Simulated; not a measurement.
## Molecular dynamics of C2H6O2Si (part 1 of 2)

- system: C2H6O2Si, SMILES COC1O[SiH2]1
- method: RKS PBE-d4/def2-SVP

The geometry comes from this level: PBE0-D4/def2-TZVP. Figures and captions count atoms from 1; the log counts them from 0 in places.

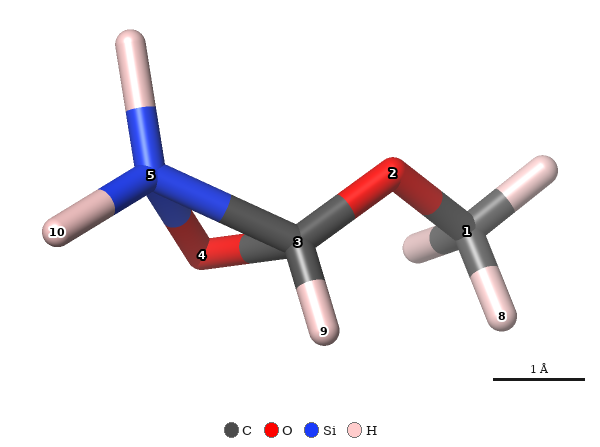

Figure 1. The input geometry (stick view, seen at a tilt; atoms are numbered from 1 in the order of the input).

Results in brief:

- outcome: finished
- mean temperature over the second half: 807 K
- trajectory: 20 steps, 10 fs
- ensemble: nvt_langevin
- temperature in the input: 1500 K
- time step: 0.5 fs
- potential energy (last step): −14122.9417 eV
- mean-field energy (last step): −14122.7337 eV
- dispersion energy (last step): −0.2080 eV
- SCF solution under orbital rotations (last step): stable
- largest force (length of the vector) (last step): 4.171 eV/Å
- dipole moment (last step): 1.48 D
- hardware: 4 threads of Arm Neoverse V2, 23 GiB of memory available, shared host
- wall time: 18 s (CPU time 67 s)
- peak memory: 0.51 GiB

Remarks:

So short a trajectory is not equilibrated. The logged temperature at the start can lie below the typed one, since it is counted over all degrees of freedom. The temperature stays far from the 1500 K of the thermostat over the second half: the run isn't equilibrated.

Input file:
```yaml
crystal:
  periodic: [false, false, false]
  atoms:
    - {symbol: C, position_ang: [-1.048724, 0.610459, 1.418838]}
    - {symbol: O, position_ang: [0.226811, 0.206880, 0.954494]}
    - {symbol: C, position_ang: [0.349613, 0.292377, -0.403295]}
    - {symbol: O, position_ang: [-0.382056, -0.740952, -1.150827]}
    - {symbol: Si, position_ang: [1.257355, -0.974828, -1.328643]}
    - {symbol: H, position_ang: [-1.831022, -0.053207, 1.040194]}
    - {symbol: H, position_ang: [-1.022405, 0.561789, 2.506607]}
    - {symbol: H, position_ang: [-1.267703, 1.639421, 1.107271]}
    - {symbol: H, position_ang: [0.111211, 1.283246, -0.801563]}
    - {symbol: H, position_ang: [1.819035, -0.740823, -2.678038]}
    - {symbol: H, position_ang: [1.853185, -2.141261, -0.644438]}
basis:
  gaussian: {orbitals: def2-SVP}
hamiltonian: {xc: {name: PBE}, dispersion: d4}
md: {timestep: 0.5 fs, n_steps: 20, ensemble: nvt_langevin, temperature: 1500, initial_velocities: maxwell_boltzmann, friction: 0.01, seed: 913}
```

Launched with:
```bash
dft run in.yaml --threads 4 --pin off --events-out ev --progress --plain --max-ram 10444MiB
```

Log:
```
Functional definition: PBE
  name "PBE"
  cite "Perdew, Burke & Ernzerhof, Phys. Rev. Lett. 77, 3865 (1996) doi:10.1103/PhysRevLett.77.3865"
  parent pbe
  parameter kappa = 0.804
  parameter beta = 0.06672455060314922
  exchange = pbe_x(kappa = kappa, mu = beta*pi^2/3)
  correlation = pbe_c(beta = beta)
1146 factors; their error is unknown
mean field evaluation 1: about -14115.2431 eV, gradient 6.1e1 eV
mean field evaluation 2: about -14073.7566 eV, gradient 1.5e2 eV
mean field evaluation 4: about -14123.3344 eV, gradient 1.5e1 eV
mean field evaluation 8: about -14123.7624 eV, gradient 3.3e-1 eV
mean field evaluation 16: about -14123.6949 eV, gradient 1.3e-3 eV
mean field -14123.69493730 eV, -519.0362155615 hartree, gradient 9.9e-6 eV, S^2 0.000000; 0 other end points of the search recorded, 0 dependent functions left out
the calculation of the forces begins
reference -14123.69497270 eV, -519.0362168625 hartree; 24, 24 occupied and 80, 80 virtual orbitals, 1146 factors
md step     0: t =     0.00 fs  T =  1363.6 K  F+E_penalty+E_count = -14123.90168985 eV  E_kin = 1.938900 eV  (30 SCF iters)
these checks for a lower state are left out or cut short: starts, cluster_reference, orbital_swaps, neighbouring_geometries, increment
1146 factors; their error is unknown
mean field -14123.69085838 eV, -519.0360656641 hartree, gradient 7.8e-6 eV, S^2 0.000000; 0 other end points of the search recorded, 0 dependent functions left out
[... from here on the field's lines of each further geometry are left out, up to the last ...]
md step     1: t =     0.50 fs  T =  1349.9 K  F+E_penalty+E_count = -14123.89766349 eV  E_kin = 1.919301 eV  (31 SCF iters, 3 dispersion substeps)
md step     2: t =     1.00 fs  T =  1272.3 K  F+E_penalty+E_count = -14123.80606233 eV  E_kin = 1.809065 eV  (31 SCF iters, 3 dispersion substeps)
md step     3: t =     1.50 fs  T =  1208.6 K  F+E_penalty+E_count = -14123.64735831 eV  E_kin = 1.718448 eV  (32 SCF iters, 3 dispersion substeps)
md step     4: t =     2.00 fs  T =  1040.9 K  F+E_penalty+E_count = -14123.45336846 eV  E_kin = 1.480037 eV  (32 SCF iters, 3 dispersion substeps)
md step     5: t =     2.50 fs  T =   952.5 K  F+E_penalty+E_count = -14123.25505894 eV  E_kin = 1.354270 eV  (32 SCF iters, 3 dispersion substeps)
md step     6: t =     3.00 fs  T =   801.6 K  F+E_penalty+E_count = -14123.08614431 eV  E_kin = 1.139784 eV  (32 SCF iters, 3 dispersion substeps)
md step     7: t =     3.50 fs  T =   769.0 K  F+E_penalty+E_count = -14122.96615277 eV  E_kin = 1.093385 eV  (32 SCF iters, 3 dispersion substeps)
md step     8: t =     4.00 fs  T =   767.6 K  F+E_penalty+E_count = -14122.88912581 eV  E_kin = 1.091406 eV  (32 SCF iters, 3 dispersion substeps)
md step     9: t =     4.50 fs  T =   716.7 K  F+E_penalty+E_count = -14122.85615278 eV  E_kin = 1.019095 eV  (32 SCF iters, 3 dispersion substeps)
md step    10: t =     5.00 fs  T =   748.0 K  F+E_penalty+E_count = -14122.85998285 eV  E_kin = 1.063528 eV  (32 SCF iters, 3 dispersion substeps)
md step    11: t =     5.50 fs  T =   845.7 K  F+E_penalty+E_count = -14122.88806791 eV  E_kin = 1.202530 eV  (31 SCF iters, 3 dispersion substeps)
md step    12: t =     6.00 fs  T =   866.0 K  F+E_penalty+E_count = -14122.92497884 eV  E_kin = 1.231374 eV  (32 SCF iters, 3 dispersion substeps)
md step    13: t =     6.50 fs  T =   919.4 K  F+E_penalty+E_count = -14122.95194115 eV  E_kin = 1.307242 eV  (32 SCF iters, 3 dispersion substeps)
md step    14: t =     7.00 fs  T =   967.8 K  F+E_penalty+E_count = -14122.94798823 eV  E_kin = 1.376042 eV  (32 SCF iters, 3 dispersion substeps)
md step    15: t =     7.50 fs  T =   852.2 K  F+E_penalty+E_count = -14122.90159407 eV  E_kin = 1.211703 eV  (32 SCF iters, 3 dispersion substeps)
md step    16: t =     8.00 fs  T =   811.6 K  F+E_penalty+E_count = -14122.84522750 eV  E_kin = 1.154051 eV  (32 SCF iters, 3 dispersion substeps)
md step    17: t =     8.50 fs  T =   690.9 K  F+E_penalty+E_count = -14122.80638802 eV  E_kin = 0.982314 eV  (32 SCF iters, 3 dispersion substeps)
md step    18: t =     9.00 fs  T =   651.4 K  F+E_penalty+E_count = -14122.80597775 eV  E_kin = 0.926186 eV  (30 SCF iters, 3 dispersion substeps)
md step    19: t =     9.50 fs  T =   703.8 K  F+E_penalty+E_count = -14122.85917765 eV  E_kin = 1.000737 eV  (32 SCF iters, 3 dispersion substeps)
the calculation of the forces begins
reference -14122.73371814 eV, -519.0008914091 hartree; 24, 24 occupied and 80, 80 virtual orbitals, 1146 factors
1146 factors; their error is unknown
mean field evaluation 192: about -14122.8020 eV, gradient 9.3e-2 eV
mean field -14122.73368367 eV, -519.0008901422 hartree, gradient 1.2e-5 eV, S^2 0.000000; 1 other end points of the search recorded, 0 dependent functions left out
the calculation of the forces begins
reference -14122.73371814 eV, -519.0008914091 hartree; 24, 24 occupied and 80, 80 virtual orbitals, 1146 factors
md step    20: t =    10.00 fs  T =   823.4 K  F+E_penalty+E_count = -14122.94164162 eV  E_kin = 1.170742 eV  (30 SCF iters, 3 dispersion substeps)
```

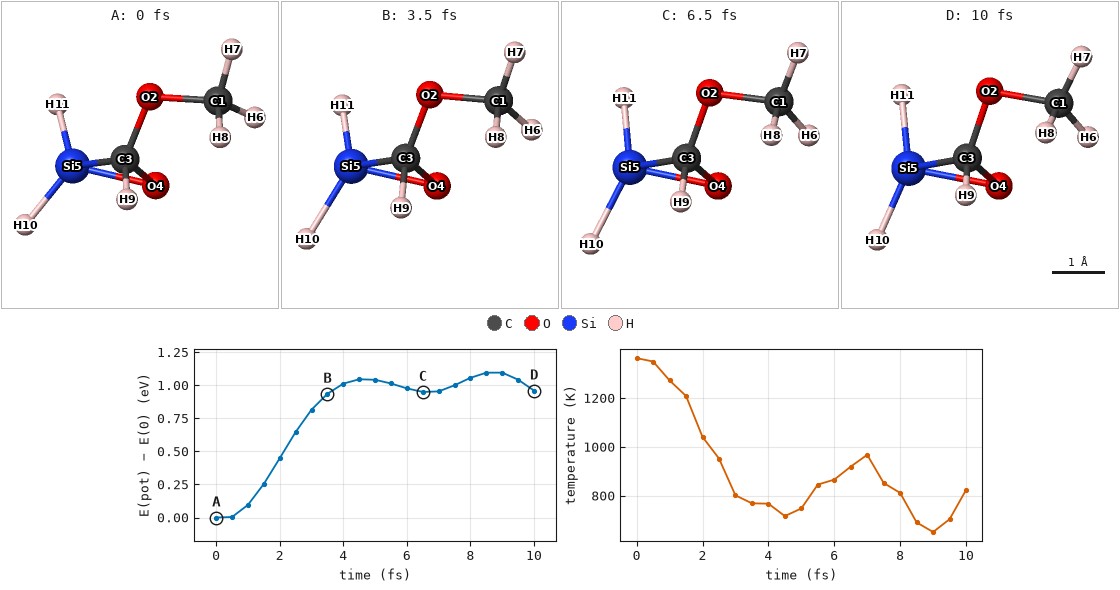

Figure 2. Frames of the molecular dynamics (ball-and-stick, seen at a tilt) above the curves, on which the letters mark them. The trajectory kept here has 21 frames over 10 fs. The temperature starts at 1364 K, ranges from 651 to 1364 K and averages 807 K over the second half. The potential energy ends 0.960 eV above its first value. After an unweighted best fit of the last frame on the first, the root-mean-square displacement is 0.21 Å, and H10 has moved furthest (0.39 Å).

```
Total energy: -14122.94167609 eV, -519.0085337228 hartree
Atom 0 at    -1.062229     0.672613     1.396464 Å, force     1.967325    -0.009260    -0.364086 eV/Å
Atom 1 at     0.264737     0.138991     1.043947 Å, force    -0.996402    -0.119413    -1.481820 eV/Å
Atom 2 at     0.327334     0.270209    -0.367731 Å, force     0.808033    -3.994406     0.889214 eV/Å
Atom 3 at    -0.447589    -0.807875    -1.192973 Å, force     1.626209     1.468992     1.053683 eV/Å
Atom 4 at     1.314196    -0.963423    -1.400216 Å, force    -1.852524    -0.548957     1.717729 eV/Å
Atom 5 at    -1.797848     0.268216     0.714379 Å, force    -0.927396    -0.694386     0.098851 eV/Å
Atom 6 at    -1.231095     0.698625     2.469934 Å, force    -0.206824    -0.869031     0.596590 eV/Å
Atom 7 at    -0.941648     1.701297     1.153997 Å, force    -0.388815     1.932289    -0.431752 eV/Å
Atom 8 at     0.194150     1.244970    -0.729139 Å, force    -0.709322     2.151733    -0.783323 eV/Å
Atom 9 at     1.530111    -0.543349    -2.834944 Å, force     0.676298    -0.485688     0.187294 eV/Å
Atom 10 at     1.794446    -2.214421    -0.466661 Å, force     0.003419     1.168126    -1.482380 eV/Å
Dipole moment:     0.203307     0.217305    -0.081292 e Å
```

Trajectory as extended XYZ (Å, eV, eV/Å), 21 frames, from step=0 to step=20:
```
11
Properties=species:S:1:pos:R:3:forces:R:3 step=0 time_fs=0.0 energy=-14123.90169 temperature=1363.6
C    -1.0487    0.6105    1.4188    0.3304  -0.1026  -0.0785
O     0.2268    0.2069    0.9545    0.3418  -0.1092   0.2649
C     0.3496    0.2924   -0.4033   -0.0534  -0.0124   0.2995
O    -0.3821   -0.7410   -1.1508   -1.4099   0.0092  -0.0554
Si    1.2574   -0.9748   -1.3286    1.3150  -0.4318  -0.2899
H    -1.8310   -0.0532    1.0402   -0.4682  -0.3286  -0.1923
H    -1.0224    0.5618    2.5066   -0.0355  -0.0116   0.5925
H    -1.2677    1.6394    1.1073   -0.1863   0.5515  -0.1417
H     0.1112    1.2832   -0.8016   -0.1140   0.6303  -0.2624
H     1.8190   -0.7408   -2.6780    0.1293   0.0583  -0.3036
H     1.8532   -2.1413   -0.6444    0.1509  -0.2530   0.1669
11
Properties=species:S:1:pos:R:3:forces:R:3 step=1 time_fs=0.5 energy=-14123.89766 temperature=1349.9
C    -1.0496    0.6101    1.4199    0.0789   0.4356  -0.7271
O     0.2278    0.2056    0.9604    0.2953  -0.0236   0.0940
C     0.3484    0.2899   -0.4003   -0.2099   0.6916  -0.1401
O    -0.3859   -0.7448   -1.1516   -1.1972   0.1052   0.0621
Si    1.2609   -0.9749   -1.3299    1.0017   0.1632  -0.9077
H    -1.8337   -0.0435    1.0058   -0.2998  -0.1521   0.0187
H    -1.0365    0.5868    2.4995   -0.0365  -0.2086   0.9186
H    -1.2556    1.6627    1.1167   -0.1039   0.0320  -0.0903
H     0.1206    1.3068   -0.8318    0.0468  -0.2788   0.2494
H     1.8032   -0.7161   -2.7132    0.0138  -0.0744   0.1685
H     1.8348   -2.1151   -0.6414    0.4107  -0.6901   0.3539
11
Properties=species:S:1:pos:R:3:forces:R:3 step=2 time_fs=1.0 energy=-14123.80606 temperature=1272.3
C    -1.0505    0.6096    1.4210   -0.1431   0.9241  -1.2488
O     0.2292    0.2043    0.9662    0.2389   0.0558  -0.0728
C     0.3476    0.2877   -0.3977   -0.3074   1.1952  -0.5161
O    -0.3897   -0.7488   -1.1522   -0.9846   0.1984   0.1749
Si    1.2645   -0.9749   -1.3313    0.6647   0.7648  -1.5092
H    -1.8374   -0.0338    0.9715   -0.1049   0.0322   0.2617
H    -1.0474    0.6132    2.4961   -0.0580  -0.3861   1.1014
H    -1.2431    1.6862    1.1247   -0.0426  -0.4610  -0.0508
H     0.1304    1.3285   -0.8623    0.1421  -0.9800   0.6975
H     1.7873   -0.6911   -2.7485   -0.0724  -0.2056   0.5998
H     1.8184   -2.0913   -0.6396    0.6675  -1.1378   0.5626
11
Properties=species:S:1:pos:R:3:forces:R:3 step=3 time_fs=1.5 energy=-14123.64736 temperature=1208.6
C    -1.0514    0.6089    1.4222   -0.2998   1.3675  -1.6581
O     0.2308    0.2027    0.9715    0.1782   0.1193  -0.2026
C     0.3468    0.2851   -0.3948   -0.3420   1.5038  -0.8361
O    -0.3936   -0.7529   -1.1531   -0.7807   0.2798   0.2791
Si    1.2679   -0.9749   -1.3328    0.3206   1.3503  -2.0701
H    -1.8395   -0.0234    0.9360    0.0698   0.1949   0.5193
H    -1.0560    0.6389    2.4956   -0.0923  -0.5446   1.1570
H    -1.2290    1.7090    1.1305   -0.0092  -0.9019  -0.0145
H     0.1413    1.3448   -0.8913    0.1775  -1.4576   1.0608
H     1.7731   -0.6666   -2.7833   -0.1353  -0.3325   0.9850
H     1.8037   -2.0686   -0.6361    0.9133  -1.5791   0.7802
11
Properties=species:S:1:pos:R:3:forces:R:3 step=4 time_fs=2.0 energy=-14123.45337 temperature=1040.9
C    -1.0525    0.6081    1.4232   -0.3804   1.8106  -1.8529
O     0.2328    0.2013    0.9763    0.1038   0.1721  -0.2901
C     0.3463    0.2824   -0.3916   -0.3420   1.6838  -1.1201
O    -0.3977   -0.7566   -1.1547   -0.5781   0.3505   0.3783
Si    1.2712   -0.9746   -1.3346   -0.0002   1.8358  -2.5263
H    -1.8392   -0.0123    0.9004    0.1948   0.3159   0.7636
H    -1.0638    0.6636    2.4995   -0.1300  -0.6918   1.0121
H    -1.2161    1.7325    1.1355    0.0137  -1.3190   0.0208
H     0.1519    1.3563   -0.9166    0.1804  -1.7732   1.3475
H     1.7609   -0.6439   -2.8162   -0.1737  -0.4464   1.3059
H     1.7908   -2.0491   -0.6291    1.1117  -1.9384   0.9611
11
Properties=species:S:1:pos:R:3:forces:R:3 step=5 time_fs=2.5 energy=-14123.25506 temperature=952.5
C    -1.0539    0.6078    1.4237   -0.4130   2.2155  -1.8596
O     0.2353    0.1999    0.9811    0.0031   0.2230  -0.3645
C     0.3456    0.2801   -0.3884   -0.3238   1.7638  -1.3588
O    -0.4022   -0.7596   -1.1567   -0.3683   0.4091   0.4703
Si    1.2743   -0.9742   -1.3367   -0.2817   2.1613  -2.8236
H    -1.8386    0.0006    0.8668    0.2967   0.3995   0.9875
H    -1.0717    0.6878    2.5071   -0.1601  -0.8311   0.7043
H    -1.2045    1.7551    1.1386    0.0302  -1.6747   0.0533
H     0.1608    1.3634   -0.9390    0.1689  -1.9707   1.5775
H     1.7482   -0.6235   -2.8455   -0.1853  -0.5429   1.5515
H     1.7798   -2.0355   -0.6191    1.2331  -2.1529   1.0620
```
